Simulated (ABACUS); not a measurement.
## Band-structure run of Pd

The run: band-structure run of Pd (Fm-3m, 1 atom in the cell). Method and program: Kohn-Sham DFT of a periodic cell, revPBE, SG15 ONCV 1.2 PBE, no spin polarisation (ABACUS 3.10.1).

The structure derives from an entry of the Crystallography Open Database. It belongs to a series of runs on one base structure; here: bands on the converged density.

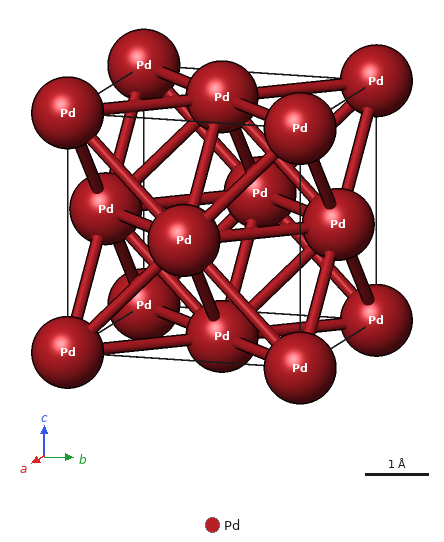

Figure 1. The structure (ball-and-stick view of the cell 4 times as large as that of the calculation, set on its symmetry axes, seen slightly off an axis).

Input
```
INPUT_PARAMETERS
suffix              Pd
calculation         nscf
basis_type          pw
pseudo_dir          ./
symmetry            -1
dft_functional      revpbe
ecutwfc             82.0
pseudo_rcut         10
nspin               1
nbands              19
ks_solver           dav
smearing_method     fd
smearing_sigma      0.00367493
scf_thr             1e-08
scf_nmax            100
mixing_type         broyden
mixing_beta         0.7
init_chg            file
pw_diag_thr         1e-07
out_band            1
kpar                4
```

File STRU
```
ATOMIC_SPECIES
Pd 106.4200 Pd_ONCV_PBE-1.2.upf

LATTICE_CONSTANT
1.8897261246

LATTICE_VECTORS
0.0000000000 1.9465000000 1.9465000000
1.9465000000 0.0000000000 1.9465000000
1.9465000000 1.9465000000 0.0000000000

ATOMIC_POSITIONS
Direct

Pd
0.0
1
0.0000000000 0.0000000000 0.0000000000 1 1 1
```

File KPT
```
K_POINTS
12
Line
0.00000000 0.00000000 0.00000000 10 // G
0.50000000 0.00000000 0.50000000 10 // X
0.50000000 0.25000000 0.75000000 10 // W
0.37500000 0.37500000 0.75000000 10 // K
0.00000000 0.00000000 0.00000000 10 // G
0.50000000 0.50000000 0.50000000 10 // L
0.62500000 0.25000000 0.62500000 10 // U
0.50000000 0.25000000 0.75000000 10 // W
0.50000000 0.50000000 0.50000000 10 // L
0.37500000 0.37500000 0.75000000 1 // K
0.62500000 0.25000000 0.62500000 10 // U
0.50000000 0.00000000 0.50000000 1 // X
```

Hardware: 4 threads of Intel Xeon (Sapphire Rapids), 16 GiB of memory available, shared host.

Command:
```bash
OMP_NUM_THREADS=1 mpirun -np 4 abacus > log
```

What the program printed
```
ABACUS v3.10.1

               Atomic-orbital Based Ab-initio Computation at UStc

 ------------------------------------------------------------------------------------

 READING GENERAL INFORMATION
                           global_out_dir = OUT.Pd/
                           global_in_card = INPUT
                               pseudo_dir = ./
                              orbital_dir =
                                    DSIZE = 4
                                    GSIZE = 1

 READING UNITCELL INFORMATION
                                    ntype = 1
                  lattice constant (Bohr) = 1.88973
              lattice constant (Angstrom) = 1

 READING ATOM TYPE 1
                               atom label = Pd
                      L=0, number of zeta = 1
                      L=1, number of zeta = 1
                      L=2, number of zeta = 1
             number of atom for this type = 1

                        TOTAL ATOM NUMBER = 1
DIRECT COORDINATES
    atom                   x                   y                   z     mag                  vx                  vy                  vz
taud_Pd1            0.0000000000        0.0000000000        0.0000000000  0.0000        0.0000000000        0.0000000000        0.0000000000

                          Volume (Bohr^3) = 99.5382
                             Volume (A^3) = 14.75

 Lattice vectors: (Cartesian coordinate: in unit of a_0)
                   +0             +1.9465             +1.9465
              +1.9465                  +0             +1.9465
              +1.9465             +1.9465                  +0
 Reciprocal vectors: (Cartesian coordinate: in unit of 2 pi/a_0)
            -0.256871           +0.256871           +0.256871
            +0.256871           -0.256871           +0.256871
            +0.256871           +0.256871           -0.256871
 The esolver type has been set to : ksdft_pw

                PAO radial cut off (Bohr) = 10

 Read in pseudopotential file is Pd_ONCV_PBE-1.2.upf
                     pseudopotential type = NC
          exchange-correlation functional = PBE
                 nonlocal core correction = 0
                        valence electrons = 18
                                     lmax = 2
                           number of zeta = 0
                     number of projectors = 6
                           L of projector = 0
                           L of projector = 0
                           L of projector = 1
                           L of projector = 1
                           L of projector = 2
                           L of projector = 2
 XC functional updated to : revpbe
          exchange-correlation functional = REVPBE
     initial pseudo atomic orbital number = 0

 SETUP THE ELECTRONS NUMBER
            electron number of element Pd = 18
      total electron number of element Pd = 18
            AUTOSET number of electrons:  = 18
                           occupied bands = 9
                                   NBANDS = 19
                                   NLOCAL = 9

%%%%%%%%%%%%%%%%%%%%%%%%%%%%%%%%%%%%%%%%%%%%%%%%%%%%%%%%%%%%%%%%%%%%%%%%%%%%%%%%%%%%%%%%%%%%%%%%%%%%%%%%%%
 Warning: the number of valence electrons in pseudopotential > 10 for Pd: [Kr] 4d10
 Pseudopotentials with additional electrons can yield (more) accurate outcomes, but may be less efficient.
 If you're confident that your chosen pseudopotential is appropriate, you can safely ignore this warning.
%%%%%%%%%%%%%%%%%%%%%%%%%%%%%%%%%%%%%%%%%%%%%%%%%%%%%%%%%%%%%%%%%%%%%%%%%%%%%%%%%%%%%%%%%%%%%%%%%%%%%%%%%%

 SETUP THE PLANE WAVE BASIS
 energy cutoff for charge/potential (unit:Ry) = 328
            fft grid for charge/potential = [ 30, 30, 30 ]
                        fft grid division = [ 1, 1, 1 ]
        big fft grid for charge/potential = [ 30, 30, 30 ]
                                     nbxx = 27000
                                     nrxx = 27000

 SETUP PLANE WAVES FOR CHARGE/POTENTIAL
                    number of plane waves = 9841
                         number of sticks = 595

 PARALLEL PW FOR CHARGE/POTENTIAL
     PROC   COLUMNS(POT)             PW
        1            595           9841
 --------------- sum -------------------
        1            595           9841
                            number of |g| = 151
                                  max |g| = 29.2304
                                  min |g| = 0

----------- Double Check Mixing Parameters Begin ------------
mixing_type: broyden
mixing_beta: 0.7
mixing_gg0: 1
mixing_gg0_min: 0.1
mixing_ndim: 8
----------- Double Check Mixing Parameters End ------------

 SETUP K-POINTS
                                    nspin = 1
                                   nkstot = 102
K-POINTS DIRECT COORDINATES
 KPOINTS    DIRECT_X    DIRECT_Y    DIRECT_Z  WEIGHT
       1  0.00000000  0.00000000  0.00000000  1.0000
       2  0.05000000  0.00000000  0.05000000  1.0000
       3  0.10000000  0.00000000  0.10000000  1.0000
       4  0.15000000  0.00000000  0.15000000  1.0000
       5  0.20000000  0.00000000  0.20000000  1.0000
       6  0.25000000  0.00000000  0.25000000  1.0000
       7  0.30000000  0.00000000  0.30000000  1.0000
       8  0.35000000  0.00000000  0.35000000  1.0000
       9  0.40000000  0.00000000  0.40000000  1.0000
      10  0.45000000  0.00000000  0.45000000  1.0000
      11  0.50000000  0.00000000  0.50000000  1.0000
      12  0.50000000  0.02500000  0.52500000  1.0000
      13  0.50000000  0.05000000  0.55000000  1.0000
      14  0.50000000  0.07500000  0.57500000  1.0000
      15  0.50000000  0.10000000  0.60000000  1.0000
      16  0.50000000  0.12500000  0.62500000  1.0000
      17  0.50000000  0.15000000  0.65000000  1.0000
      18  0.50000000  0.17500000  0.67500000  1.0000
      19  0.50000000  0.20000000  0.70000000  1.0000
      20  0.50000000  0.22500000  0.72500000  1.0000
      21  0.50000000  0.25000000  0.75000000  1.0000
      22  0.48750000  0.26250000  0.75000000  1.0000
      23  0.47500000  0.27500000  0.75000000  1.0000
      24  0.46250000  0.28750000  0.75000000  1.0000
      25  0.45000000  0.30000000  0.75000000  1.0000
      26  0.43750000  0.31250000  0.75000000  1.0000
      27  0.42500000  0.32500000  0.75000000  1.0000
      28  0.41250000  0.33750000  0.75000000  1.0000
      29  0.40000000  0.35000000  0.75000000  1.0000
      30  0.38750000  0.36250000  0.75000000  1.0000
[... 72 further k points ...]

           k-point number in this process = 26
       minimum distributed K point number = 25

[... K-POINTS CARTESIAN COORDINATES: 26 rows ...]

[... K-POINTS DIRECT COORDINATES: 26 rows ...]

 SETUP PLANE WAVES FOR WAVE FUNCTIONS
     energy cutoff for wavefunc (unit:Ry) = 82
              fft grid for wave functions = [ 30, 30, 30 ]
                    number of plane waves = 1687
                         number of sticks = 187

 PARALLEL PW FOR WAVE FUNCTIONS
     PROC   COLUMNS(POT)             PW
        1            187           1687
 --------------- sum -------------------
        1            187           1687

 SETUP NONLOCAL PSEUDOPOTENTIALS IN PLANE WAVE BASIS
 Pd non-local projectors:
 projector 1 L=0
 projector 2 L=0
 projector 3 L=1
 projector 4 L=1
 projector 5 L=2
 projector 6 L=2
      TOTAL NUMBER OF NONLOCAL PROJECTORS = 18

 Init Non-Local PseudoPotential table :
 Init Non-Local-Pseudopotential done.

                                     npwx = 1283

 -------------------------------------------
 NONSELF-CONSISTENT
 -------------------------------------------
                                 init_chg = file
 try to read charge from file
 Read in the charge density: OUT.Pd//Pd-CHARGE-DENSITY.restart

 PW ALGORITHM --------------- ION=   1  ELEC=   1--------------------------------
 k(1/102) Iter steps (avg)=11 threshold=1e-07
 k(2/102) Iter steps (avg)=15 threshold=1e-07
 k(3/102) Iter steps (avg)=12 threshold=1e-07
 k(4/102) Iter steps (avg)=14 threshold=1e-07
 k(5/102) Iter steps (avg)=19 threshold=1e-07
 k(6/102) Iter steps (avg)=16 threshold=1e-07
 k(7/102) Iter steps (avg)=15 threshold=1e-07
 k(8/102) Iter steps (avg)=19 threshold=1e-07
 k(9/102) Iter steps (avg)=21 threshold=1e-07
 k(10/102) Iter steps (avg)=17 threshold=1e-07
 k(11/102) Iter steps (avg)=20 threshold=1e-07
 k(12/102) Iter steps (avg)=20 threshold=1e-07
 k(13/102) Iter steps (avg)=22 threshold=1e-07
 k(14/102) Iter steps (avg)=23 threshold=1e-07
 k(15/102) Iter steps (avg)=24 threshold=1e-07
 k(16/102) Iter steps (avg)=24 threshold=1e-07
 k(17/102) Iter steps (avg)=25 threshold=1e-07
 k(18/102) Iter steps (avg)=21 threshold=1e-07
 k(19/102) Iter steps (avg)=23 threshold=1e-07
 k(20/102) Iter steps (avg)=22 threshold=1e-07
 k(21/102) Iter steps (avg)=21 threshold=1e-07
 k(22/102) Iter steps (avg)=20 threshold=1e-07
 k(23/102) Iter steps (avg)=21 threshold=1e-07
 k(24/102) Iter steps (avg)=20 threshold=1e-07
 k(25/102) Iter steps (avg)=20 threshold=1e-07
 k(26/102) Iter steps (avg)=18 threshold=1e-07
[... levels at 26 k points of this process ...]

 Density error is 0.00000000000
                          Error Threshold = 1.00000000000e-07
----------------------------------------------------------
     Energy           Rydberg                 eV
----------------------------------------------------------
 E_KohnSham     -253.3863303681      -3447.4978883161
 E_KS(sigma->0) -253.3855241527      -3447.4869191930
 E_Harris       -253.3863303681      -3447.4978883161
 E_band         -9.5699171479        -130.2054025988
 E_one_elec     -76.0023315436       -1034.0647702777
 E_Hartree      49.4491169428        672.7897514908
 E_xc           -24.9074689078       -338.8834999036
 E_Ewald        -201.9240344288      -2747.3174313795
 E_entropy(-TS) -0.0016124308        -0.0219382460
 E_descf        0.0000000000         0.0000000000
 E_exx          0.0000000000         0.0000000000
 E_Fermi        1.4971781791         20.3701541577
----------------------------------------------------------

 charge density convergence is achieved
 final etot is -3447.4978883 eV
 EFERMI = 20.370154158 eV

 STATE ENERGY(eV) AND OCCUPATIONS    NSPIN == 1
 1/26 kpoint (Cartesian) = 0.0000 0.0000 0.0000 (1243 pws)
       1       -64.0315      0.0196078
       2       -29.5420      0.0196078
       3       -29.5420      0.0196078
       4       -29.5420      0.0196078
       5        13.0507      0.0196078
       6        17.3182      0.0196078
       7        17.3182      0.0196078
       8        17.3182      0.0196078
       9        18.9228      0.0196078
      10        18.9228      0.0196078
      11        37.6136        0.00000
      12        42.3768        0.00000
      13        42.3768        0.00000
      14        42.3768        0.00000
      15        47.4183        0.00000
      16        50.4716        0.00000
      17        50.4716        0.00000
      18        50.4716        0.00000
      19        56.0384        0.00000

 2/26 kpoint (Cartesian) = 0.0000 0.025687 0.0000 (1243 pws)
       1       -64.0298      0.0196078
       2       -29.5519      0.0196078
       3       -29.5458      0.0196078
       4       -29.5458      0.0196078
       5        13.1726      0.0196078
       6        17.2514      0.0196078
       7        17.3732      0.0196078
       8        17.3732      0.0196078
       9        18.8539      0.0196078
      10        18.9492      0.0196078
      11        37.7407        0.00000
      12        41.8766        0.00000
      13        42.2905        0.00000
      14        42.2905        0.00000
      15        48.2639        0.00000
      16        49.9643        0.00000
      17        49.9643        0.00000
      18        50.5957        0.00000
      19        54.6016        0.00000

 3/26 kpoint (Cartesian) = 0.0000 0.051374 0.0000 (1255 pws)
       1       -64.0247      0.0196078
       2       -29.5805      0.0196078
       3       -29.5567      0.0196078
       4       -29.5567      0.0196078
       5        13.5277      0.0196078
       6        17.0619      0.0196078
       7        17.5365      0.0196078
       8        17.5365      0.0196078
       9        18.6639      0.0196078
      10        19.0263      0.0196078
      11        38.1015        0.00000
      12        40.9372        0.00000
      13        41.9325        0.00000
      14        41.9325        0.00000
      15        49.1341        0.00000
      16        49.1341        0.00000
      17        50.1284        0.00000
      18        50.9750        0.00000
      19        52.0419        0.00000

 4/26 kpoint (Cartesian) = 0.0000 0.077061 0.0000 (1259 pws)
       1       -64.0167      0.0196078
       2       -29.6246      0.0196078
       3       -29.5737      0.0196078
       4       -29.5737      0.0196078
       5        14.0772      0.0196078
       6        16.7785      0.0196078
       7        17.8029      0.0196078
       8        17.8029      0.0196078
       9        18.4102      0.0196078
      10        19.1482      0.0196078
      11        38.6397        0.00000
      12        40.0609        0.00000
      13        41.1170        0.00000
      14        41.1170        0.00000
      15        48.7939        0.00000
      16        48.7939        0.00000
      17        48.9482        0.00000
      18        51.6288        0.00000
      19        52.8348        0.00000

 5/26 kpoint (Cartesian) = 0.0000 0.10275 0.0000 (1263 pws)
       1       -64.0067      0.0196078
       2       -29.6796      0.0196078
       3       -29.5951      0.0196078
       4       -29.5951      0.0196078
       5        14.7201      0.0196078
       6        16.4397      0.0196078
       7        18.1624      0.0196078
       8        18.1624      0.0196078
       9        18.2208      0.0196078
      10        19.3048      0.0196078
      11        39.2768        0.00000
      12        39.3171        0.00000
      13        39.8538        0.00000
      14        39.8538        0.00000
      15        46.2304        0.00000
      16        49.1823        0.00000
      17        49.1823        0.00000
      18        52.5833        0.00000
      19        55.4479        0.00000

 6/26 kpoint (Cartesian) = 0.0000 0.12844 0.0000 (1283 pws)
       1       -63.9956      0.0196078
       2       -29.7397      0.0196078
       3       -29.6187      0.0196078
       4       -29.6187      0.0196078
       5        15.2266      0.0196078
       6        16.0850      0.0196078
       7        18.3551      0.0196078
       8        18.5978      0.0196078
       9        18.5978      0.0196078
      10        19.4824      0.0196078
      11        38.3664        0.00000
      12        38.3664        0.00000
      13        38.5163        0.00000
      14        39.9300        0.00000
      15        43.8781        0.00000
      16        50.1857        0.00000
      17        50.1857        0.00000
      18        53.8606        0.00000
      19        55.8094        0.00000

[... levels at 20 further k points ...]

 --------------------------------------------
 !FINAL_ETOT_IS -3447.497888316066 eV
 --------------------------------------------

 Output bands in file: OUT.Pd/BANDS_1.dat
```

Standard output
```
ABACUS v3.10.1

               Atomic-orbital Based Ab-initio Computation at UStc

 dft_functional readin is: revpbe
 dft_functional in pseudopot file is: PBE
 Please make sure this is what you need

%%%%%%%%%%%%%%%%%%%%%%%%%%%%%%%%%%%%%%%%%%%%%%%%%%%%%%%%%%%%%%%%%%%%%%%%%%%%%%%%%%%%%%%%%%%%%%%%%%%%%%%%%
 Warning: the number of valence electrons in pseudopotential > 10 for Pd: [Kr] 4d10
 Pseudopotentials with additional electrons can yield (more) accurate outcomes, but may be less efficient.
 If you're confident that your chosen pseudopotential is appropriate, you can safely ignore this warning.
%%%%%%%%%%%%%%%%%%%%%%%%%%%%%%%%%%%%%%%%%%%%%%%%%%%%%%%%%%%%%%%%%%%%%%%%%%%%%%%%%%%%%%%%%%%%%%%%%%%%%%%%%

 UNIFORM GRID DIM        : 30 * 30 * 30
 UNIFORM GRID DIM(BIG)   : 30 * 30 * 30
 ---------------------------------------------------------
 ---------------------------------------------------------
 SPIN    KPOINTS         PROCESSORS  THREADS
 1       102             4           4
 ---------------------------------------------------------
 Use plane wave basis
 ---------------------------------------------------------
 ELEMENT NATOM       XC
 Pd      1
 ---------------------------------------------------------
 Initial plane wave basis and FFT box
 ---------------------------------------------------------
 -------------------------------------------
 NONSELF-CONSISTENT :
 -------------------------------------------
 START CHARGE      : file
 ITER       ETOT/eV          EDIFF/eV         DRHO     TIME/s
 DA1     -3.44749789e+03   0.00000000e+00   0.0000e+00   4.10
```

Key numbers

| quantity | value |
| --- | --- |
| outcome | converged |
| space group (tolerance 0.01 Å) | Fm-3m (225) |
| electrons treated | 18 |
| Fermi energy of the self-consistent step | 20.154 eV |
| wall time | 4.4 s (CPU time 17 s) |
| peak memory | 0.36 GiB |
